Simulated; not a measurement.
Single-point calculation of Co4NiSi8 (part 1 of 2)

Co4NiSi8 (slab, 13 atoms in the cell), computed with DFT PBEsol, scalar-relativistic, plane waves, PAW, spin-polarised.

The structure derives from an entry of the Crystallography Open Database. It belongs to a series of runs on one base structure; here: Ni lifted by +1.20 A from its best place. Figures and captions count atoms from 1; the log counts them from 0 in places.

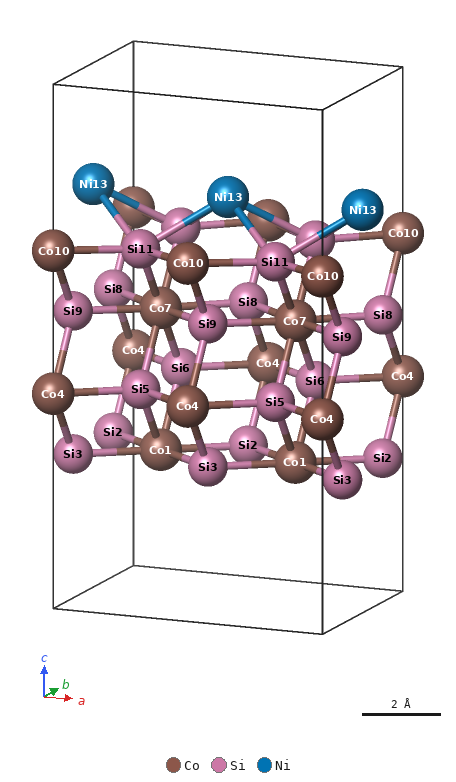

Fig. 1: The structure as given in the input (ball-and-stick view of the 2 × 1 repeat of the cell, with the vacuum cut short, seen slightly off an axis; atoms are numbered from 1 in the order of the input). An atom can appear more than once, as a periodic image.

## Input
```yaml
crystal:
  lattice:
    - [3.7565103964, 0.0, 0.0]
    - [0.0, 5.3125079497, 0.0]
    - [0.0, 0.0, 24.6347655945]
  atoms:
    - { symbol: Co, position: [0.5, 0.5, 0.3450408313] }
    - { symbol: Si, position: [0.0, 0.75, 0.3450408313] }
    - { symbol: Si, position: [0.0, 0.25, 0.3450408313] }
    - { symbol: Co, position: [0.0, 0.0, 0.4212849178] }
    - { symbol: Si, position: [0.5, 0.25, 0.4212849178] }
    - { symbol: Si, position: [0.5, 0.75, 0.4212849178] }
    - { symbol: Co, position: [0.5, 0.5, 0.4968790201] }
    - { symbol: Si, position: [0.0, 0.7520075772, 0.4984957587] }
    - { symbol: Si, position: [0.0, 0.2479924228, 0.4984957587] }
    - { symbol: Co, position: [0.0, 0.0, 0.5745077798] }
    - { symbol: Si, position: [0.5, 0.2493189577, 0.5717684648] }
    - { symbol: Si, position: [0.5, 0.7506810423, 0.5717684648] }
    - { symbol: Ni, position: [0.0, 0.5, 0.6226856134], spin: 2.0 }
basis:
  ecutwfc: 420
kpoints:
  mp_grid: { grid: [8, 6, 1] }
hamiltonian:
  xc: pbesol
scf:
  occupations: { method: gaussian, width: 0.1 }
output:
  forces: true
  stress: true
  eigenvalues: true
  populations: true
  write_density: true
  write_potential: true
  elf: true
  volumetric_format: npy
magnetization:
  spin_polarized: true
efield:
  axis: 3
  dipole_correction: true
  ramp_width: 0.04
```

Machine: 4 threads of Arm Neoverse V2, 24 GiB of memory available, shared host.

Launched with:
```bash
dft run input.yaml --threads 4 --pin off --max-ram 10240MiB --backend cpu --events-out ev --progress --plain --runs-dir out
```

## The program's output
```
Engine: dft, aarch64-unknown-linux-gnu
Pseudopotentials: kind: paw
Pseudopotential: Co, paw, valence charge 17, recommended cutoff 420 eV (normal), Co.paw
Pseudopotential: Si, paw, valence charge 4, recommended cutoff 420 eV (normal), Si.paw
Pseudopotential: Ni, paw, valence charge 18, recommended cutoff 420 eV (normal), Ni.paw
Functional definition: PBEsol
  exchange = pbesol_x
  correlation = pbesol_c
Crystal: 13 atoms, lattice volume = 491.623 Å³
Basis set: ecut = 420 eV, 9615 PW (Γ), exchange–correlation on 54×72×360 points (8 copies of the dense FFT grid, shifted against one another)
Bands: 73, of which v1, the nominal top of the filled ones, is band 59 counted from 1 (58 counted from 0)
Symmetry: 4 space group operations
k-points: 20 of 48
Non-local potential: Co, projectors of the file, l = 0: 3, l = 1: 2, l = 2: 3, l = 3: 1
Non-local potential: Si, projectors of the file, l = 0: 2, l = 1: 2, l = 2: 2
Non-local potential: Ni, projectors of the file, l = 0: 3, l = 1: 2, l = 2: 3, l = 3: 1
PAW form: soft (Blöchl's): semilocal exchange-correlation on the pseudo side does not see the compensation charge
PAW frozen core: Co, regenerated for the run's functional, and the local potential with it (the file was generated under x = pbe(κ = 0.804, μ = 0.2195149727645171), c = pbe(β = 0.06672455060314922))
PAW frozen core: Si, regenerated for the run's functional, and the local potential with it (the file was generated under x = pbe(κ = 0.804, μ = 0.2195149727645171), c = pbe(β = 0.06672455060314922))
PAW frozen core: Ni, regenerated for the run's functional, and the local potential with it (the file was generated under x = pbe(κ = 0.804, μ = 0.2195149727645171), c = pbe(β = 0.06672455060314922))
PAW one-centre angular grid: Co, 590 points (default); XC on 64 Gauss nodes
PAW one-centre angular grid: Si, 110 points (default); XC on 64 Gauss nodes
PAW one-centre angular grid: Ni, 590 points (default); XC on 64 Gauss nodes
Initial density: superposition of atomic densities (neutral atoms: chi_scale 0, normalization atom)
Starting moments: Σ|m| = 2 μB on 1 of 13 sites
Initial wavefunctions: pseudopotential atomic-orbital guess
Functional: x = pbesol(κ = 0.804, μ = 0.12345679012345678), c = pbesol(β = 0.046)
SCF iter   1: F=—  HF=-31144.048734 eV  |F-HF|=—  |Δ(HF+E_count)|=         —  Δρ=2.77e-2 (↑2.42e-2 ↓2.77e-2)  dr2=1.82e1  dr2_m=1.22e0  M=1.253 μB ∫|m|=1.434 μB  β_m=0.80  ethr=3.10e-3  p=0.000 e·Å  D=1.65e-8 V/Å  ΔV_dip=-0.00 eV  dr2_dipole=1.84e-1  V_vac-E_F(+/−)=7.25/7.25 eV  ⟨swp⟩=10.8  Hψ=15512  notcnv=0  defer=33
Mixer restart at iter 1: flushing history
efield: sawtooth ramp at fractional position 0.9639 (placed from the atoms, in the widest stretch of the axis that holds none; the zero of the levels goes with the place), width 0.0400; the density the first Hamiltonian is built on has a dipole p = 0.000 e·Å; the dipole correction subtracts the counter field D = 1.65e-8 V/Å, which shifts the + side's vacuum level by -0.00 eV against the − side's; the planar-averaged density in the ramp window peaks in size at 4.0e-6 e/Å³
preconditioner: auto → LDOS  [metal: Δε(μ)=0.004 eV  Ē_g=6.402 eV  σ=0.100 eV  W_gap=0.02  n_scr=88 (ndim 8)  ℏωp=14.8 eV  f_vac=0.582  D(μ)=10.25/eV (n_scr^D=54)]
spin=Collinear: LDOS preconditioning applied to the charge; magnetization (m = ρ↑ − ρ↓) channel mixes plain (no charge-response kernel on spin).
SCF iter   2: F=—  HF=-31144.303968 eV  |F-HF|=—  |Δ(HF+E_count)|=   2.55e-1  Δρ=1.31e-2 (↑1.28e-2 ↓1.31e-2)  dr2=4.57e0  dr2_m=2.71e-1  M=1.122 μB ∫|m|=1.288 μB  β_m=0.46  ethr=3.10e-3  p=0.004 e·Å  D=1.52e-3 V/Å  ΔV_dip=-0.04 eV  dr2_dipole=4.49e-2  V_vac-E_F(+/−)=6.21/6.25 eV  ⟨swp⟩=3.5  Hψ=5223  notcnv=0  defer=277
density mixer auto → msr1: a metal under ldos (density of states about μ 1.69 of a free-electron gas's, 88 screened modes)
SCF iter   3: F=—  HF=-31149.126747 eV  |F-HF|=—  |Δ(HF+E_count)|=    4.82e0  Δρ=7.95e-3 (↑7.06e-3 ↓7.95e-3)  dr2=3.73e-1  dr2_m=1.21e-1  M=0.698 μB ∫|m|=0.848 μB  β_m=0.53  ethr=3.10e-3  p=0.023 e·Å  D=8.49e-3 V/Å  ΔV_dip=-0.21 eV  dr2_dipole=3.68e-3  V_vac-E_F(+/−)=5.04/5.25 eV  ⟨swp⟩=3.5  Hψ=5023  notcnv=0  defer=277
SCF iter   4: F=—  HF=-31150.013513 eV  |F-HF|=—  |Δ(HF+E_count)|=   8.87e-1  Δρ=5.28e-3 (↑4.20e-3 ↓5.28e-3)  dr2=1.00e-1  dr2_m=8.18e-2  M=0.583 μB ∫|m|=0.697 μB  β_m=0.77  ethr=3.16e-4  p=0.033 e·Å  D=1.20e-2 V/Å  ΔV_dip=-0.30 eV  dr2_dipole=2.69e-3  V_vac-E_F(+/−)=4.78/5.08 eV  ⟨swp⟩=3.1  Hψ=5393  notcnv=0  defer=266
SCF iter   5: F=—  HF=-31150.443127 eV  |F-HF|=—  |Δ(HF+E_count)|=   4.30e-1  Δρ=3.56e-3 (↑3.56e-3 ↓2.64e-3)  dr2=9.14e-2  dr2_m=9.68e-3  M=0.436 μB ∫|m|=0.506 μB  β_m=0.75  ethr=8.50e-5  p=0.043 e·Å  D=1.57e-2 V/Å  ΔV_dip=-0.39 eV  dr2_dipole=5.53e-6  V_vac-E_F(+/−)=4.66/5.05 eV  ⟨swp⟩=2.5  Hψ=5796  notcnv=0  defer=266
SCF iter   6: F=—  HF=-31150.432117 eV  |F-HF|=—  |Δ(HF+E_count)|=   1.10e-2  Δρ=2.90e-3 (↑7.95e-4 ↓2.90e-3)  dr2=2.62e-2  dr2_m=1.08e-2  M=0.368 μB ∫|m|=0.426 μB  β_m=0.76  ethr=7.75e-5  p=0.042 e·Å  D=1.55e-2 V/Å  ΔV_dip=-0.38 eV  dr2_dipole=2.82e-4  V_vac-E_F(+/−)=4.65/5.04 eV  ⟨swp⟩=2.1  Hψ=5987  notcnv=0  defer=263
SCF iter   7: F=—  HF=-31150.427267 eV  |F-HF|=—  |Δ(HF+E_count)|=   4.85e-3  Δρ=7.47e-4 (↑7.47e-4 ↓5.74e-4)  dr2=3.36e-3  dr2_m=1.13e-3  M=0.343 μB ∫|m|=0.394 μB  β_m=0.81  ethr=2.22e-5  p=0.044 e·Å  D=1.62e-2 V/Å  ΔV_dip=-0.40 eV  dr2_dipole=3.91e-4  V_vac-E_F(+/−)=4.62/5.02 eV  ⟨swp⟩=2.4  Hψ=5522  notcnv=0  defer=262
SCF iter   8: F=—  HF=-31150.428797 eV  |F-HF|=—  |Δ(HF+E_count)|=   1.53e-3  Δρ=3.64e-4 (↑3.64e-4 ↓3.53e-4)  dr2=1.46e-3  dr2_m=8.21e-5  M=0.327 μB ∫|m|=0.373 μB  β_m=0.74  ethr=2.85e-6  p=0.042 e·Å  D=1.53e-2 V/Å  ΔV_dip=-0.38 eV  dr2_dipole=2.60e-5  V_vac-E_F(+/−)=4.64/5.02 eV  ⟨swp⟩=2.9  Hψ=5780  notcnv=0  defer=263
SCF iter   9: F=—  HF=-31150.429173 eV  |F-HF|=—  |Δ(HF+E_count)|=   3.76e-4  Δρ=2.03e-4 (↑1.52e-4 ↓2.03e-4)  dr2=3.54e-4  dr2_m=1.17e-5  M=0.323 μB ∫|m|=0.367 μB  β_m=0.64  ethr=1.24e-6  p=0.040 e·Å  D=1.49e-2 V/Å  ΔV_dip=-0.37 eV  dr2_dipole=3.66e-6  V_vac-E_F(+/−)=4.66/5.02 eV  ⟨swp⟩=2.0  Hψ=5022  notcnv=0  defer=263
SCF iter  10: F=—  HF=-31150.429155 eV  |F-HF|=—  |Δ(HF+E_count)|=   1.82e-5  Δρ=5.28e-5 (↑5.28e-5 ↓4.17e-5)  dr2=3.62e-5  dr2_m=3.16e-6  M=0.325 μB ∫|m|=0.369 μB  β_m=0.59  ethr=3.00e-7  p=0.041 e·Å  D=1.50e-2 V/Å  ΔV_dip=-0.37 eV  dr2_dipole=1.47e-6  V_vac-E_F(+/−)=4.66/5.02 eV  ⟨swp⟩=2.1  Hψ=4401  notcnv=0  defer=263
SCF iter  11: F=—  HF=-31150.429174 eV  |F-HF|=—  |Δ(HF+E_count)|=   1.94e-5  Δρ=1.69e-5 (↑1.69e-5 ↓1.43e-5)  dr2=2.16e-6  dr2_m=6.23e-7  M=0.326 μB ∫|m|=0.370 μB  β_m=0.73  ethr=3.07e-8  p=0.041 e·Å  D=1.49e-2 V/Å  ΔV_dip=-0.37 eV  dr2_dipole=2.48e-7  V_vac-E_F(+/−)=4.66/5.02 eV  ⟨swp⟩=2.3  Hψ=4705  notcnv=0  defer=263
SCF iter  12: F=—  HF=-31150.429178 eV  |F-HF|=—  |Δ(HF+E_count)|=   3.80e-6  Δρ=8.82e-6 (↑6.17e-6 ↓8.82e-6)  dr2=6.08e-7  dr2_m=7.97e-8  M=0.326 μB ∫|m|=0.370 μB  β_m=0.72  ethr=1.83e-9  p=0.041 e·Å  D=1.49e-2 V/Å  ΔV_dip=-0.37 eV  dr2_dipole=2.41e-12  V_vac-E_F(+/−)=4.66/5.03 eV  ⟨swp⟩=2.7  Hψ=6285  notcnv=0  defer=263
SCF iter  13: F=—  HF=-31150.429178 eV  |F-HF|=—  |Δ(HF+E_count)|=   4.13e-7  Δρ=4.63e-6 (↑4.63e-6 ↓4.09e-6)  dr2=2.35e-7  dr2_m=1.69e-8  M=0.326 μB ∫|m|=0.369 μB  β_m=0.66  ethr=5.15e-10  p=0.041 e·Å  D=1.49e-2 V/Å  ΔV_dip=-0.37 eV  dr2_dipole=1.90e-8  V_vac-E_F(+/−)=4.66/5.03 eV  ⟨swp⟩=2.2  Hψ=5148  notcnv=0  defer=263
SCF iter  14: F=—  HF=-31150.429179 eV  |F-HF|=—  |Δ(HF+E_count)|=   2.50e-7  Δρ=2.74e-6 (↑2.74e-6 ↓2.57e-6)  dr2=6.26e-8  dr2_m=9.34e-9  M=0.325 μB ∫|m|=0.369 μB  β_m=0.60  ethr=1.99e-10  p=0.041 e·Å  D=1.49e-2 V/Å  ΔV_dip=-0.37 eV  dr2_dipole=2.31e-13  V_vac-E_F(+/−)=4.66/5.03 eV  ⟨swp⟩=2.4  Hψ=5087  notcnv=0  defer=263
SCF iter  15: F=—  HF=-31150.429179 eV  |F-HF|=—  |Δ(HF+E_count)|=   1.37e-7  Δρ=1.52e-6 (↑1.52e-6 ↓1.23e-6)  dr2=1.44e-8  dr2_m=2.87e-9  M=0.325 μB ∫|m|=0.369 μB  β_m=0.55  ethr=5.30e-11  p=0.041 e·Å  D=1.49e-2 V/Å  ΔV_dip=-0.37 eV  dr2_dipole=2.87e-10  V_vac-E_F(+/−)=4.66/5.03 eV  ⟨swp⟩=2.4  Hψ=5328  notcnv=0  defer=263
SCF iter  16: F=-31150.429179 eV  HF=-31150.429179 eV  |F-HF|=4.56e-9  |Δ(HF+E_count)|=   7.39e-8  Δρ=9.42e-7 (↑6.42e-7 ↓9.42e-7)  dr2=1.39e-8  dr2_m=2.63e-10  M=0.325 μB ∫|m|=0.369 μB  ethr=1.22e-11  p=0.041 e·Å  D=1.49e-2 V/Å  ΔV_dip=-0.37 eV  dr2_dipole=1.23e-9  V_vac-E_F(+/−)=4.66/5.03 eV  ⟨swp⟩=20.7  Hψ=26677  notcnv=0
SCF 1 converged in 16 iterations: F = -31150.429179 eV  dr2 = 1.39e-8
  greatest PAW one-centre occupation: 1.002 electrons in one spin orbital (limit 2), on the Ni atom at site 12 (counted from 0), in its partial waves of l = 1
```

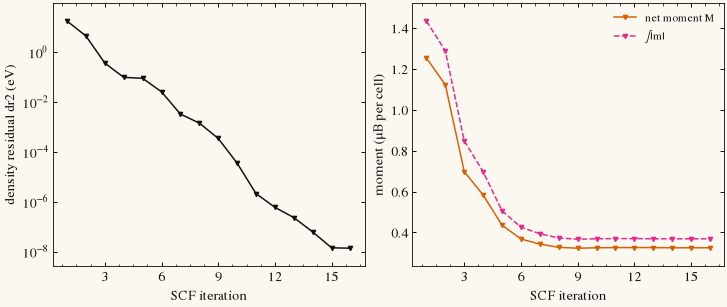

Fig. 2: Convergence of the self-consistent field: density residual dr2 and magnetic moment against the SCF iteration. The residual falls at every step. The net moment goes from 1.3 to 0.3 μB per cell.

```
WARN: The output density's exchange-correlation potential varies sharply where the density is thin. Do not read a vacuum level from v_tot or v_xc, or from such a field of the output density. On a cell that repeats whose density bears no net charge and no dipole along the vacuum's axis use v_es (v_loc + v_h of the components); under efield.dipole_correction with no amplitude use v_es + v_field, which holds any external_charges[].barrier, or the levels of the report's work_function block, which leave it out; under a non-zero efield.amplitude the vacuum is tilted and has no level; on a cell that repeats and bears such a dipole with no correction it is tilted too, and efield.dipole_correction with no amplitude gives each side of its ramp a level where efield: is served; in a cell that repeats whose density bears a net charge (total_charge, or a fill off its count) it is curved and has none; of a slab under crystal.periodic whose density bears no net charge use v_es, which has a level on each side, short of where the two are joined; of another it falls or rises all the way out and has none; of a slab beside external_charges read slab_vacuum_level instead, which it has where they leave it neutral. The grid or the basis barely resolves most such structure, and the values can differ between equally converged runs; as a rule a tighter scf.convergence.dr2_threshold does not remove it. Where the density itself ripples (under the LDA too) a higher basis.ecutwfc lessens it. The files hold the spikes' plane waves up to the density's cutoff. Files: v_tot_of_output_density and the like, and their columns of v_z.tsv (output.write_potential); v_xc_of_output_density and the like, and their columns of v_comp_z.tsv (output.write_potential_components). Measured: with its Gaussian average of σ = 0.25 Å subtracted twice, the exchange-correlation potential is over 0.1 eV at 124 of the grid points where the equally averaged density (valence and model cores) is under 1e-3 e/Å³, and 0.332 eV at the most among them, at an averaged density of 5.6e-9 e/Å³. The input density's (outcome.potential() and, of a run that writes arrays, v_tot and v_xc) is over 0.1 eV, so measured, at 37 points of its own thin density, 0.253 eV at the most. See output.write_potential in the manual, Limitations
SCF converged after 16 iterations
Magnetization: 0.3253 μB (59.1627 up, 58.8373 down)
Absolute magnetization: 0.3737 μB (∫|ρ↑−ρ↓|, with the PAW one-centre terms)
Spin contamination: 0.0486 ħ² per cell (⟨S²⟩ above its minimum at these occupations)
Per-site moments (μB) at R_I (Å): [(-0.005003975455510306, 0.9489081612234918), (0.0005491829175572669, 0.9489081612234918), (0.0005491829175574515, 0.9489081612234918), (0.005670815242449302, 0.9489081612234916), (0.000268545902225914, 0.9435228785171512), (0.00026854590222588924, 0.9435228785171512), (0.006585377598975722, 0.9385749736823396), (0.0008694773818564412, 0.9444453153185899), (0.0008694773818566178, 0.9444453153185899), (0.00832734336117663, 0.9444453153185899), (0.00316915068326845, 0.9385749736823396), (0.0031691506832684643, 0.9385749736823398), (0.26639828364768525, 1.0815633763344503)]
Free energy (F): -31150.429179 eV
Harris-Foulkes:  -31150.429179 eV  (|F-HF|=4.56e-9)
Internal energy: -31150.388385 eV  (E = F + TS)
E sigma→0 (E₀):  -31150.408782 eV
Entropy (-TS):   -0.040794 eV (-3.138 meV/atom)
Fermi energy:    1.189390 eV
Dipole field:    D = 0.014950 V/Å  (p = 0.040617 e·Å, saw-weighted, corrected)
Work function:   Φ+ = 4.6581 eV   Φ− = 5.0264 eV
Levels:          The Fermi level and band energies are counted from a zero that moves with the ramp; work functions are not
```

The PBEsol single point behind this (13 atoms in its input) took 81 s on 4 threads of Arm Neoverse V2. The machine was shared with other jobs. The program was a development build.
